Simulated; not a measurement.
Single-point calculation, with input and output: Hf₂Si

System: Hf₂Si (I4/mcm, 6 atoms in the cell).
Method: DFT PBE, scalar-relativistic, plane waves, PAW, no spin polarisation.

The structure derives from a Materials Project entry. Figures and captions count atoms from 1; the log counts them from 0 in places.

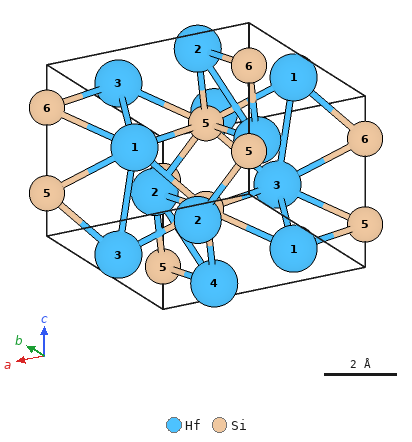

*The structure (ball-and-stick view of the cell 2 times as large as that of the calculation, set on its symmetry axes, seen at an oblique angle; atoms are numbered from 1 in the order of the input). An atom can appear more than once, as a periodic image.*

### Input
```yaml
crystal:
  lattice:
    - [-3.2753520576, 3.2753520576, 2.5828232618]
    - [3.2753520576, -3.2753520576, 2.5828232618]
    - [3.2753520576, 3.2753520576, -2.5828232618]
  atoms:
    - { symbol: Hf, position: [0.34351362, 0.15648638, 0.5] }
    - { symbol: Hf, position: [0.84351362, 0.34351362, 0.18702724] }
    - { symbol: Hf, position: [0.65648638, 0.84351362, 0.5] }
    - { symbol: Hf, position: [0.15648638, 0.65648638, 0.81297276] }
    - { symbol: Si, position: [0.25, 0.25, 0.0] }
    - { symbol: Si, position: [0.75, 0.75, 0.0] }
basis:
  ecutwfc: 420
kpoints:
  mp_grid: { grid: [4, 4, 4] }
hamiltonian:
  xc: pbe
scf:
  occupations: { method: gaussian, width: 0.1 }
output:
  forces: true
  stress: true
  eigenvalues: true
```

Hardware: 4 threads of Arm Neoverse V1, 24 GiB of memory available, shared host.

Launched with:
```bash
dft run input.yaml --threads 4 --pin off --max-ram 9216MiB --backend cpu --events-out ev --progress --plain --runs-dir out
```

### What the program printed
```
Engine: dft, aarch64-unknown-linux-gnu
Pseudopotentials: kind: paw
Pseudopotential: Hf, paw, valence charge 26, recommended cutoff 420 eV (normal), Hf.paw
Pseudopotential: Si, paw, valence charge 4, recommended cutoff 420 eV (normal), Si.paw
Functional definition: PBE
  parameter kappa = 0.804
  parameter beta = 0.06672455060314922
  exchange = pbe_x(kappa = kappa, mu = beta*pi^2/3)
  correlation = pbe_c(beta = beta)
Crystal: 6 atoms, lattice volume = 110.833 Å³
Basis set: ecut = 420 eV, 2153 PW (Γ), exchange–correlation on 72×72×72 points (8 copies of the dense FFT grid, shifted against one another)
Bands: 68, of which v1, the nominal top of the filled ones, is band 56 counted from 1 (55 counted from 0)
Symmetry: 16 space group operations
Space group: I4/mcm (ITA 140), of the structure as read, at distance tolerance 4.8e-5 Å
k-points: 13 of 64
Non-local potential: Hf, projectors of the file, l = 0: 3, l = 1: 2, l = 2: 2, l = 3: 3
Non-local potential: Si, projectors of the file, l = 0: 2, l = 1: 2, l = 2: 2
PAW form: soft (Blöchl's): semilocal exchange-correlation on the pseudo side does not see the compensation charge
PAW one-centre angular grid: Hf, 590 points (default); XC on 64 Gauss nodes
PAW one-centre angular grid: Si, 110 points (default); XC on 64 Gauss nodes
Initial density: superposition of atomic densities (neutral atoms: chi_scale 0, normalization atom), corrected by the library's trained network
Initial wavefunctions: pseudopotential atomic-orbital guess
Functional: x = pbe(κ = 0.804, μ = 0.2195149727645171), c = pbe(β = 0.06672455060314922)
SCF iter   1: F=—  HF=-64161.531209 eV  |F-HF|=—  |Δ(HF+E_count)|=         —  Δρ=4.91e-3  dr2=6.27e-2  ethr=1.77e-3  ⟨swp⟩=5.4  Hψ=2954  notcnv=0  defer=7
preconditioner: auto → Kerker (q_TF=auto, 2.733 Å⁻¹)  [metal: Δε(μ)=0.038 eV  Ē_g=16.971 eV  σ=0.100 eV  W_gap=0.21  n_scr=38 (ndim 8)  ℏωp=36.0 eV  f_vac=0.000  D(μ)=2.69/eV (n_scr^D=16)]
SCF iter   2: F=—  HF=-64161.522729 eV  |F-HF|=—  |Δ(HF+E_count)|=   8.48e-3  Δρ=3.05e-3  dr2=2.78e-2  ethr=5.60e-5  ⟨swp⟩=1.6  Hψ=1043  notcnv=0  defer=9
SCF iter   3: F=—  HF=-64161.516209 eV  |F-HF|=—  |Δ(HF+E_count)|=   6.52e-3  Δρ=5.22e-4  dr2=2.60e-4  ethr=2.48e-5  ⟨swp⟩=2.0  Hψ=971  notcnv=0  defer=9
SCF iter   4: F=—  HF=-64161.516087 eV  |F-HF|=—  |Δ(HF+E_count)|=   1.22e-4  Δρ=3.61e-4  dr2=1.36e-4  ethr=2.32e-7  ⟨swp⟩=2.1  Hψ=1550  notcnv=0  defer=9
SCF iter   5: F=—  HF=-64161.515960 eV  |F-HF|=—  |Δ(HF+E_count)|=   1.27e-4  Δρ=1.21e-4  dr2=2.18e-5  ethr=1.21e-7  ⟨swp⟩=2.0  Hψ=1506  notcnv=0  defer=9
SCF iter   6: F=—  HF=-64161.515963 eV  |F-HF|=—  |Δ(HF+E_count)|=   2.97e-6  Δρ=2.93e-5  dr2=1.85e-6  ethr=1.95e-8  ⟨swp⟩=3.0  Hψ=1555  notcnv=0  defer=9
SCF iter   7: F=—  HF=-64161.515962 eV  |F-HF|=—  |Δ(HF+E_count)|=   3.84e-7  Δρ=7.28e-6  dr2=5.53e-8  ethr=8.93e-11  ⟨swp⟩=9.2  Hψ=4735  notcnv=0
SCF iter   8: F=-64161.515962 eV  HF=-64161.515962 eV  |F-HF|=3.78e-10  |Δ(HF+E_count)|=   6.66e-8  Δρ=1.73e-6  dr2=2.79e-9  ethr=4.94e-11  ⟨swp⟩=4.8  Hψ=3375  notcnv=0
SCF 1 converged in 8 iterations: F = -64161.515962 eV  dr2 = 2.79e-9
  greatest PAW one-centre occupation: 0.998 electrons in one spin orbital (limit 2), on the Hf atom at site 3 (counted from 0), in its partial waves of l = 0
```

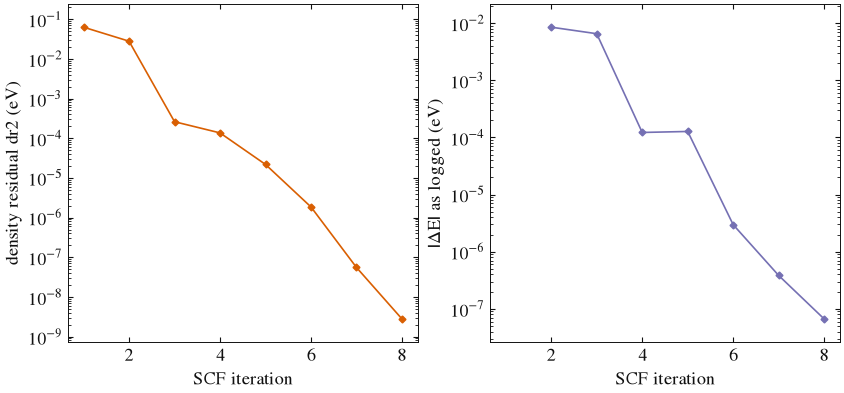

*Convergence of the self-consistent field: density residual dr2 and size of the energy change against the SCF iteration.*

The residual falls at every step.

```
SCF converged after 8 iterations
Free energy (F): -64161.515962 eV
Harris-Foulkes:  -64161.515962 eV  (|F-HF|=3.78e-10)
Internal energy: -64161.502338 eV  (E = F + TS)
E sigma→0 (E₀):  -64161.509150 eV
Entropy (-TS):   -0.013624 eV (-2.271 meV/atom)
Fermi energy:    18.301234 eV
--- Per-component energies (eV) ---
  E_band       = 136.196004
  E_kinetic    = 1780.936206
  E_local      = -22112.790189  (includes V_loc(G=0)·N_el)
  E_nonlocal   = -4925.890997
  E_hartree    = 10435.363648
  E_xc         = -1314.548357
  E_vxc        = -1163.766868  (∫ρ·V_xc dr)
  E_paw        = -28735.635781  (= ΣΔE_a)
  E_vpaw       = 5686.983791  (= ΣTr[D̂ρ^β])
  E_aug_tail   = 0.000006  (compensation charges beyond the density's cutoff)
  E_ewald      = -19288.936874
  E_smearing   = -0.013624  (= −TS)
  E_closure    = 0.000000  (closes the sum)
  Σ components = -64161.515962   (vs F -64161.515962, Δ=0.00e0)
--- Forces (eV/Å), atoms counted from 1 ---
  atom   1  Hf     0.08113582    -0.08113582     0.00000000
  atom   2  Hf    -0.08113582    -0.08113582     0.00000000
  atom   3  Hf    -0.08113582     0.08113582     0.00000000
  atom   4  Hf     0.08113582     0.08113582     0.00000000
  atom   5  Si    -0.00000000     0.00000000     0.00000000
  atom   6  Si     0.00000000     0.00000000     0.00000000
  max |Σ_I F_I| component: 2.08e-17 eV/Å
--- Stress (GPa, compression-positive) ---
        1.695094       0.000000      -0.000000
        0.000000       1.695094      -0.000000
       -0.000000       0.000000       3.001490
  P = ⅓ Tr σ = 2.1306 GPa (21.306 kbar)
--- Band table (eV; the first three rows and the last of 13) ---
  k-point 0: bands = ["-43.0262", "-42.9918", "-42.9522", "-42.9522", "-11.9553", "-11.9479", "-11.8147", "-11.8147", "-11.7871", "-11.7871", "-11.6854", "-11.6616", "-11.6556", "-11.3500", "-11.3408", "-11.3408", "6.9698", "7.0101", "7.0109", "7.0126", "7.0151", "7.0212", "7.0212", "7.0258", "7.0289", "7.0289", "7.0317", "7.0317", "7.0357", "7.0369", "7.0399", "7.0455", "7.0472", "7.0472", "7.0480", "7.0521", "7.0525", "7.0529", "7.0529", "7.0606", "7.0783", "7.0783", "7.0823", "7.0823", "7.7772", "12.3436", "14.4070", "14.7326", "15.1422", "15.1422", "16.9758", "16.9758", "17.0775", "17.0775", "17.3381", "17.4618", "20.3856", "20.4438", "20.4497", "20.9040", "20.9040", "20.9996", "20.9996", "21.8406", "22.6591", "23.5702", "24.0574", "24.2305"]
  k-point 1: bands = ["-43.0201", "-42.9898", "-42.9604", "-42.9522", "-11.9678", "-11.9169", "-11.8623", "-11.8083", "-11.7880", "-11.7680", "-11.6970", "-11.6541", "-11.5571", "-11.4148", "-11.3715", "-11.3423", "6.9880", "7.0072", "7.0105", "7.0145", "7.0165", "7.0178", "7.0184", "7.0257", "7.0293", "7.0324", "7.0331", "7.0359", "7.0363", "7.0370", "7.0382", "7.0438", "7.0449", "7.0503", "7.0504", "7.0505", "7.0528", "7.0544", "7.0562", "7.0603", "7.0713", "7.0758", "7.0783", "7.0831", "8.1456", "12.5702", "13.2951", "13.9444", "15.6374", "15.8258", "16.6194", "17.0610", "17.0746", "17.0917", "17.1915", "17.5136", "19.8027", "20.1080", "20.2810", "20.2957", "20.6817", "21.5553", "22.7238", "22.7755", "23.2237", "23.3138", "23.7259", "24.1431"]
  k-point 2: bands = ["-43.0136", "-42.9784", "-42.9784", "-42.9522", "-11.9752", "-11.9072", "-11.8090", "-11.8031", "-11.7889", "-11.7765", "-11.7504", "-11.6298", "-11.4887", "-11.4480", "-11.4339", "-11.3443", "7.0040", "7.0042", "7.0076", "7.0102", "7.0141", "7.0153", "7.0271", "7.0313", "7.0319", "7.0335", "7.0340", "7.0350", "7.0366", "7.0384", "7.0391", "7.0397", "7.0453", "7.0478", "7.0514", "7.0541", "7.0554", "7.0562", "7.0584", "7.0594", "7.0634", "7.0642", "7.0782", "7.0838", "8.6337", "12.3264", "12.8446", "13.6747", "15.9349", "15.9988", "16.1940", "16.2270", "16.9147", "17.2800", "17.6813", "17.9078", "19.6796", "19.7148", "20.0304", "20.5177", "21.3020", "21.8158", "22.5721", "23.1738", "23.2749", "23.2876", "23.3406", "23.9684"]
  k-point 12: bands = ["-42.9895", "-42.9784", "-42.9784", "-42.9764", "-12.0215", "-11.9591", "-11.8924", "-11.7347", "-11.7347", "-11.7070", "-11.6576", "-11.5938", "-11.4827", "-11.4827", "-11.4483", "-11.4483", "7.0009", "7.0090", "7.0154", "7.0154", "7.0172", "7.0172", "7.0202", "7.0227", "7.0333", "7.0355", "7.0383", "7.0383", "7.0417", "7.0417", "7.0468", "7.0469", "7.0501", "7.0504", "7.0504", "7.0517", "7.0517", "7.0539", "7.0541", "7.0592", "7.0592", "7.0617", "7.0677", "7.0727", "9.2725", "12.7505", "13.3404", "13.3404", "13.4409", "15.9391", "16.3606", "16.3606", "17.4743", "17.8884", "18.3737", "18.6886", "18.7479", "18.7479", "19.7133", "19.7992", "20.1002", "20.1002", "22.9370", "22.9625", "23.4044", "23.4044", "23.4577", "23.4577"]
```

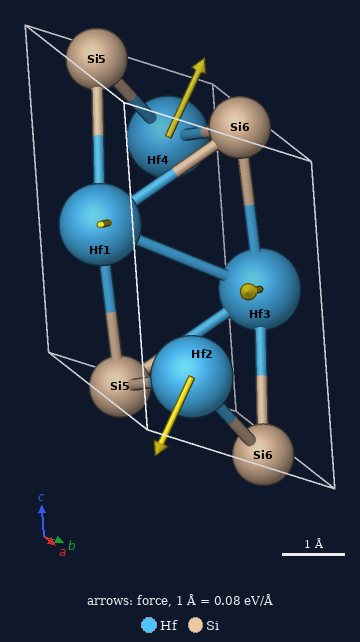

*Forces on the atoms as yellow arrows (ball-and-stick view of the cell of the calculation, seen slightly off an axis; atoms are numbered from 1 in the order of the input).*

The largest act on all 4 Hf atoms (0.11 eV/Å). The geometry is not a stationary point of this energy.

### Results in brief

- outcome: converged
- space group (tolerance 0.01 Å): I4/mcm (140)
- electrons treated: 112
- free energy: −64161.5160 eV
- Fermi energy: 18.301 eV
- gap on the k-point mesh: none (metallic)
- pressure: 2.13 GPa
- largest force (length of the vector): 0.115 eV/Å
- wall time: 2.1 s (CPU time 7.5 s)
- peak memory: 0.51 GiB

### Notes

Spin–orbit coupling is left out, which matters for Hf.
